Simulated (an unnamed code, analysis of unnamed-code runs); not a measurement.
**Formation energy and levels of the self-interstitial Zn_i (6-fold void) in Li2ZnCl4 (Fd-3m)**

Aim: at which Fermi levels does Zn_i (6-fold void) in Li2ZnCl4 (Fd-3m) change its charge? The model is a cell of 56 host atoms with 1 Zn put in.

Main program and level: unnamed code; place-levels on PBEsol runs: charge-transition levels and formation energies with image-charge correction and potential alignment at the atomic sites; PAW set soft_1.

### 1. Set-up

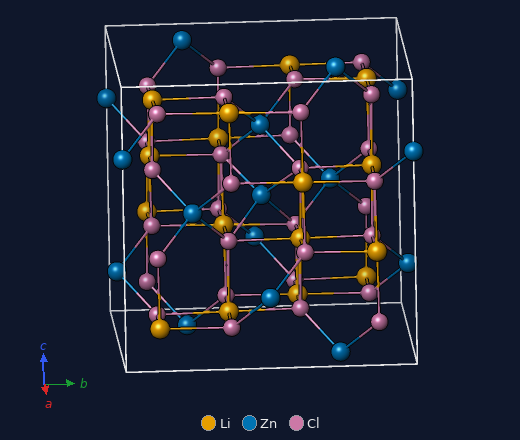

The cell as given, slightly off an axis (lithium orange, zinc blue, chlorine pink). Some periodic images of atoms are drawn too.

The cell holds 57 atoms: 16 Li, 9 Zn and 32 Cl. Its edges and angles: a = 10.232 Å, b = 10.232 Å, c = 10.232 Å, α = 90.0°, β = 90.0°, γ = 90.0°. It derives from Li2ZnCl4 (space group Fd-3m). Nearest the centre at fractional (0.500, 0.500, 0.753): Zn57 at 0.00 Å, Cl26 at 2.22 Å, Cl51 at 2.22 Å, Cl29 at 2.22 Å, Cl48 at 2.22 Å, Li12 at 2.23 Å, Li1 at 2.23 Å, Zn20 at 2.52 Å.

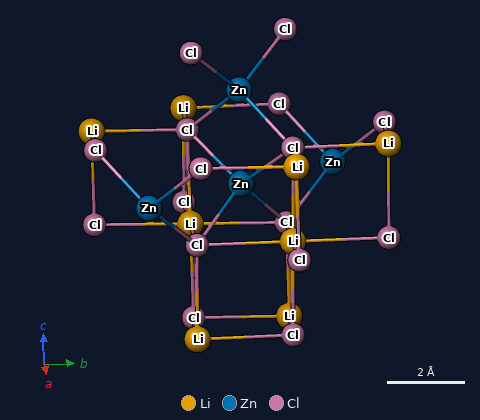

The atoms within 5 Å of the centre.

The host's dielectric constants go in as inputs: 3.24 for the electrons alone, 8.04 with the ions, from a response run on this crystal (DFPT, PBEsol) at that run's own cell.

The cell's shortest repeat is 10.2 Å.

### 2. The runs of each charge state

Levels follow from differences of total energies between charge states, each relaxed by itself.

Random displacements of about 0.05 Å break the site symmetry at the start, so that the relaxation can reach a distorted minimum if there is one. Forces are taken at the zone centre alone. The cell holds 1 electron fewer than the neutral one, with a uniform background that keeps it neutral on the whole. The electron count is odd, so at least one spin is unpaired; this run locks the moment at 1 μB.

The sampling was tested on the host first: at the k-points planned (1x1x1 Gamma-centred) its energy lies 0.006 eV an atom from the dense-mesh value, under the bound of 0.02 eV set for this test; that bounds the host's error, not the defect's.

One of the inputs; charge, spin and start change from state to state.

Input file qp1_M1.relax_smeared/input.yaml:

```yaml
crystal:
  lattice:
    - [10.23227833, 0.0, 0.0]
    - [0.0, 10.23227833, 0.0]
    - [0.0, 0.0, 10.23227833]
  atoms:
    - { symbol: Li, position: [0.375, 0.375, 0.625] }
    - { symbol: Li, position: [0.375, 0.875, 0.125] }
    - { symbol: Li, position: [0.875, 0.375, 0.125] }
    - { symbol: Li, position: [0.875, 0.875, 0.625] }
    - { symbol: Li, position: [0.375, 0.125, 0.875] }
    - { symbol: Li, position: [0.375, 0.625, 0.375] }
    - { symbol: Li, position: [0.875, 0.125, 0.375] }
    - { symbol: Li, position: [0.875, 0.625, 0.875] }
    - { symbol: Li, position: [0.125, 0.125, 0.625] }
    - { symbol: Li, position: [0.125, 0.625, 0.125] }
    - { symbol: Li, position: [0.625, 0.125, 0.125] }
    - { symbol: Li, position: [0.625, 0.625, 0.625] }
    - { symbol: Li, position: [0.125, 0.375, 0.875] }
    - { symbol: Li, position: [0.125, 0.875, 0.375] }
    - { symbol: Li, position: [0.625, 0.375, 0.375] }
    - { symbol: Li, position: [0.625, 0.875, 0.875] }
    - { symbol: Zn, position: [0.0, 0.0, 0.0] }
    - { symbol: Zn, position: [0.0, 0.5, 0.5] }
    - { symbol: Zn, position: [0.5, 0.0, 0.5] }
    - { symbol: Zn, position: [0.5, 0.5, 0.0] }
    - { symbol: Zn, position: [0.25, 0.25, 0.25] }
    - { symbol: Zn, position: [0.25, 0.75, 0.75] }
    - { symbol: Zn, position: [0.75, 0.25, 0.75] }
    - { symbol: Zn, position: [0.75, 0.75, 0.25] }
    - { symbol: Cl, position: [0.37837204, 0.12162796, 0.12162796] }
    - { symbol: Cl, position: [0.37837204, 0.62162796, 0.62162796] }
    - { symbol: Cl, position: [0.87837204, 0.12162796, 0.62162796] }
    - { symbol: Cl, position: [0.87837204, 0.62162796, 0.12162796] }
    - { symbol: Cl, position: [0.37162796, 0.37162796, 0.87162796] }
    - { symbol: Cl, position: [0.37162796, 0.87162796, 0.37162796] }
    - { symbol: Cl, position: [0.87162796, 0.37162796, 0.37162796] }
    - { symbol: Cl, position: [0.87162796, 0.87162796, 0.87162796] }
    - { symbol: Cl, position: [0.37837204, 0.37837204, 0.37837204] }
    - { symbol: Cl, position: [0.37837204, 0.87837204, 0.87837204] }
    - { symbol: Cl, position: [0.87837204, 0.37837204, 0.87837204] }
    - { symbol: Cl, position: [0.87837204, 0.87837204, 0.37837204] }
    - { symbol: Cl, position: [0.37162796, 0.12837204, 0.62837204] }
    - { symbol: Cl, position: [0.37162796, 0.62837204, 0.12837204] }
    - { symbol: Cl, position: [0.87162796, 0.12837204, 0.12837204] }
    - { symbol: Cl, position: [0.87162796, 0.62837204, 0.62837204] }
    - { symbol: Cl, position: [0.12837204, 0.37162796, 0.62837204] }
    - { symbol: Cl, position: [0.12837204, 0.87162796, 0.12837204] }
    - { symbol: Cl, position: [0.62837204, 0.37162796, 0.12837204] }
    - { symbol: Cl, position: [0.62837204, 0.87162796, 0.62837204] }
    - { symbol: Cl, position: [0.12837204, 0.12837204, 0.87162796] }
    - { symbol: Cl, position: [0.12837204, 0.62837204, 0.37162796] }
    - { symbol: Cl, position: [0.62837204, 0.12837204, 0.37162796] }
    - { symbol: Cl, position: [0.62837204, 0.62837204, 0.87162796] }
    - { symbol: Cl, position: [0.12162796, 0.37837204, 0.12162796] }
    - { symbol: Cl, position: [0.12162796, 0.87837204, 0.62162796] }
    - { symbol: Cl, position: [0.62162796, 0.37837204, 0.62162796] }
    - { symbol: Cl, position: [0.62162796, 0.87837204, 0.12162796] }
    - { symbol: Cl, position: [0.12162796, 0.12162796, 0.37837204] }
    - { symbol: Cl, position: [0.12162796, 0.62162796, 0.87837204] }
    - { symbol: Cl, position: [0.62162796, 0.12162796, 0.87837204] }
    - { symbol: Cl, position: [0.62162796, 0.62162796, 0.37837204] }
  supercell: [1, 1, 1]
  defects: [{ interstitial: { symbol: Zn, position: [0.5, 0.5, 0.753276] } }]
total_charge: 1
basis:
  ecutwfc: 420
  xc_grid: 2
hamiltonian:
  xc: pbesol
  pseudopotentials: { kind: paw, paw: { folder: soft_1 }, xc_functional: pbe }
kpoints:
  mp_grid: { grid: [1, 1, 1] }
magnetization:
  spin_polarized: true
  initial_magnetization: 1
  spin_locking: { lock_magnetization: hard }
scf:
  occupations: { method: fermi_dirac, width: 0.01 }
  max_iter: 80
output:
  forces: true
  charged_corrections: { epsilon: 3.24, static_epsilon: 8.04 }
relax:
  f_tol: 0.01
  max_steps: 80
  random_displacement: { amplitude: 0.05, seed: 5662 }
checkpoint:
  write: "../qp1_M1.relax_smeared.run"
  compress: false
  write_wavefunctions: true
  write_every: 100000
```

The run is started by

```console
$ dft run input.yaml --threads 4 --pin off --max-ram 7536MiB --backend cpu --events-out ev --progress --plain --runs-dir out
```

The run of this state that the levels use, under PBEsol:

Input file qp1_M1.point/input.yaml:

```yaml
crystal:
  checkpoint: "../qp1_M1.relax_smeared.run"
  host: checkpoint
total_charge: 1
basis:
  ecutwfc: 420
  xc_grid: 2
hamiltonian:
  xc: pbesol
  pseudopotentials: { kind: paw, paw: { folder: soft_1 }, xc_functional: pbe }
kpoints:
  mp_grid: { grid: [1, 1, 1] }
magnetization:
  spin_polarized: true
  initial_magnetization: 1
  spin_locking: { lock_magnetization: hard }
scf:
  occupations: { method: fermi_dirac, width: 0.01 }
  max_iter: 80
output:
  forces: true
  eigenvalues: true
  charged_corrections:
    epsilon: 3.24
    static_epsilon: 8.04
    defect_position: [0.5, 0.5, 0.753276]
  eigenstates: { localisation: true }
  populations: true
  efg: {}
  band_densities: [{ bands: [v1, v1] }, { bands: [c1, c1] }]
  write_density: true
  write_potential: true
  volumetric_format: npy
checkpoint:
  read: "../qp1_M1.relax_smeared.run"
  write: "../qp1_M1.point.run"
  compress: false
  write_wavefunctions: false
  write_every: 100000
```

Relaxations under PBEsol at the zone centre alone; times on 4 threads of Arm Neoverse V1, shared host:

| charge | moment (μB) | occupations | outcome | steps | largest displacement against the far atoms (Å) | time |
| --- | --- | --- | --- | --- | --- | --- |
| 0 | 0 | fermi-dirac | converged | 12 | 0.71 | 82 s |
| +1 | 1 | fermi-dirac | converged | 10 | 0.53 | 2.2 min |

Single points under PBEsol at the zone centre alone; times on 4 threads of Arm Neoverse V1, shared host:

| charge | moment (μB) | occupations | outcome | time |
| --- | --- | --- | --- | --- |
| 0 | 0 | fermi-dirac | converged | 6.8 s |
| +1 | 1 | fermi-dirac | converged | 20 s |

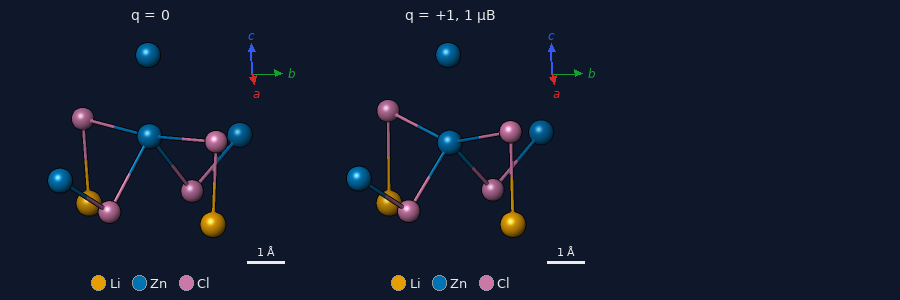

The structures near the centre after relaxation with PBEsol, by charge. Bonds to atoms that aren't drawn are left out.

Distances (Å) from Zn57 to the nearest atoms after relaxation with PBEsol:

| charge | moment (μB) | 1. | 2. | 3. | 4. | 5. | 6. |
| --- | --- | --- | --- | --- | --- | --- | --- |
| 0 | 0 | Zn 2.26 | Cl 2.45 | Cl 2.45 | Cl 2.48 | Cl 2.48 | Li 3.13 |
| +1 | 1 | Cl 2.32 | Cl 2.32 | Cl 2.36 | Cl 2.36 | Zn 2.45 | Li 3.02 |

### 3. Levels against the band edges, PBEsol

A charged cell interacts with its images and the background, and its potential has another zero than the host's. place-levels removes the first by a point-charge model, screened by the static dielectric constant since the ions have relaxed around the charge, and the second by comparing potentials at atoms far from the defect.

The host is a run of the defect-free crystal in the same cutoffs, grids and k-points, so that basis and sampling errors cancel in part in the differences. Its band edges come from a run of the primitive cell that searches the zone for them. Chemical potentials are energies per atom of Zn (hcp), run with the same functional and cutoff.

Input file levels.point.yaml:

```yaml
host:
  run: host.point.run
  levels_from: { run: edges.point.run }
states: [q0.point.run, qp1_M1.point.run]
geometry_from:
  q0.point.run: q0.relax_smeared.run
  qp1_M1.point.run: qp1_M1.relax_smeared.run
  host.point.run: host.relax.run
chemical_potentials:
  Zn:
    energy: -3280.905506
    dataset: "<sha256 of the dataset>"
epsilon: 3.24
static_epsilon: 8.04
vertical:
  - { from: qp1_M1.point.run, to: qp1_M1.point_neutral.run }
```

The run is started by

```console
$ dft place-levels levels.point.yaml -- --threads 4 --pin off --max-ram 7536MiB
```

Numbers of over 12 decimals in the logs are rounded to 6 here.

Log:

```text
[... repeated set-up lines and file paths are left out, and long positions are rounded to six places ...]
(+1/0) 2.376 eV above the valence edge, 1.817 eV under the conduction edge
formation energy of charge +1: -0.034 eV with the Fermi level at the valence edge
formation energy of charge 0: +2.342 eV with the Fermi level at the valence edge
vertical +1 to 0: no energy, since no alignment is typed
  the change from vertical[0].from (qp1_M1.point.run) to vertical[0].to (qp1_M1.point_neutral.run): by its spins about the atoms it stands at 0.501 0.500 0.924, with an rms radius of about 2.8 Å (1.6 1.6 1.7 Å across the planes of the cell's vectors); [...]
  edges by pbesol of host.levels_from (edges.point.run), its mesh sampled to repeats of 36.18 Å (the valence edge -0.009 eV and the conduction edge -0.003 eV from those of the host's own run), gap 4.193 eV; the host is sampled to repeats of 10.23 Å
  the defect's cells are sampled to repeats of 10.23 Å, like sampling
  charge +1: -66809.4758 eV with its correction of +0.460 eV, at epsilon 8.04, aligned at sites: +0.2112 eV, mean over 29 atomic sites at or beyond 5.12 Å from the defect at [0.5000, 0.5000, 0.7533], with +0.000000 for the charge's moments and without [...]
  charge 0: +0.000 eV for its dipole among its images, +0.000 omitted
  of states[1] (qp1_M1.point.run): its only k-point is the zone centre, where a defect's energies can be off by tenths of an eV or more: see "From the zone centre to a mesh" in the quickstart; [...]
  of states[0] (q0.point.run): its only k-point is the zone centre, where a defect's energies can be off by tenths of an eV or more: see "From the zone centre to a mesh" in the quickstart; [...]
  of vertical[0].from (qp1_M1.point.run): its only k-point is the zone centre, where a defect's energies can be off by tenths of an eV or more: see "From the zone centre to a mesh" in the quickstart; [...]
  of vertical[0].to (qp1_M1.point_neutral.run): its only k-point is the zone centre, where a defect's energies can be off by tenths of an eV or more: see "From the zone centre to a mesh" in the quickstart; [...]
```

Wall time 0.24 s (4 threads of Arm Neoverse V1, shared host).

Levels between the charges placed, in eV above the valence top:

|  | gap (eV) | (+1/0) |
| --- | --- | --- |
| PBEsol | 4.19 | 2.38 |

Corrections by state:

| charge | moment (μB) | image terms and alignment (eV) | band filling (eV) | ε used | over the lowest of its charge, as the program ranks them, band filling apart (eV) |
| --- | --- | --- | --- | --- | --- |
| +1 | 1.0 | 0.460 | - | 8.04 | 0.000 |
| 0 | 0.0 | 0.000 | - | - | 0.000 |

The charged structures listed were also run neutral, and place-levels reads from each pair, by the potential or the spins, how wide the charge is by which they differ; that can be the carrier of either run.

| charge | rms radius (Å) | spread where it is widest against the cell (Å) | wide from (Å) | reading |
| --- | --- | --- | --- | --- |
| +1 | 2.8 | 1.67 | 1.77 | narrow |

The neutral runs of these pairs need not share the spin of the lowest neutral state, and very wide values only mean spread over the cell.

From the program's caveats on the states, each cut to its opening words:

- charge +1 (1 μB), 0: its only k-point is the zone centre, where a defect's energies can be off by tenths of an eV or more
- charge +1 (1 μB): its alignment with the host at atomic sites is doubtful: the mean over the far sites moves by +0.0588 eV from their farther parts to their nearer, more than [...]
- charge +1 (1 μB): its displacements don't fall off away from the defect: farther atoms stand 0.033 Å off the host's places
- charge 0: its alignment with the host at atomic sites is doubtful: the mean over the far sites moves by +0.0860 eV from their farther parts to their nearer, more than [...]
- charge 0: its displacements don't fall off away from the defect: farther atoms stand 0.048 Å off the host's places

Chemical potentials of the elements' reference phases, run alike. Formation energy by charge state (elemental references; gap 4.19 eV):

| charge | at valence top (eV) | at conduction bottom (eV) | correction included (eV) |
| --- | --- | --- | --- |
| +1 | -0.03 | 4.16 | 0.46 |
| 0 | 2.34 | 2.34 | 0.00 |

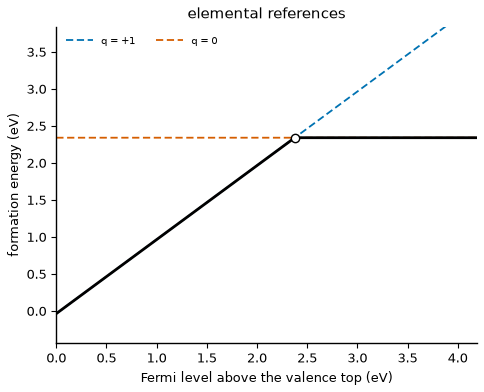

Formation energy against Fermi level; the thick line follows the lowest charge state and circles mark the transition levels.

### 4. Outcome

| Item | Value |
| --- | --- |
| gap of the host | 4.19 eV (PBEsol) |
| level (plus 1/0) | 2.38 eV above the valence top |
| lowest of the charges placed, just above the valence top (0.02 eV) | +1 |
| lowest of the charges placed, just below the conduction bottom (0.02 eV) | 0 |
| lowest formation energy at mid-gap of the charges run, elemental references | 2.06 eV |

Of the charges placed (0 and +1), the lowest changes at 2.38 eV (+1/0) above the valence top, in a gap of 4.19 eV. Charges above +1 and below 0 were not placed, so these runs say nothing of levels that involve them. States placed: +1 at 1 μB; 0 at 0 μB. Other spin states or structures, where not listed, weren't placed. The program doubts the alignment of potentials for at least one state, a sign that the cell is small. Limits: sampling at the zone centre alone can move energies of charged and open-shell states by tenths of an eV or more in cells of this size; PBEsol makes the gap too small and tends to spread out bound carriers; where a gas molecule sets a chemical potential or the host's formation energy, its binding is uncorrected.

[Logs are printed without paths, hosts, clocks, repeated set-up lines and the standing remarks that a program may print on its own settings, such as how far it seeks lower states.]

[Hosts, paths, dates, database ids (printed as entryN), source tags and the programs' standing remarks are cut or masked in the printed files.]

[Where a table of states has a column of steps, it counts the stored structures, which are thinned; the runs took as many ionic steps or more.]

[A defect's name tells the site on which it was built; relaxed atoms can leave that site.]

[For some hosts the program warned that the k-mesh of the response run may be too coarse for force constants and the static dielectric constant; such warnings are not shown here.]
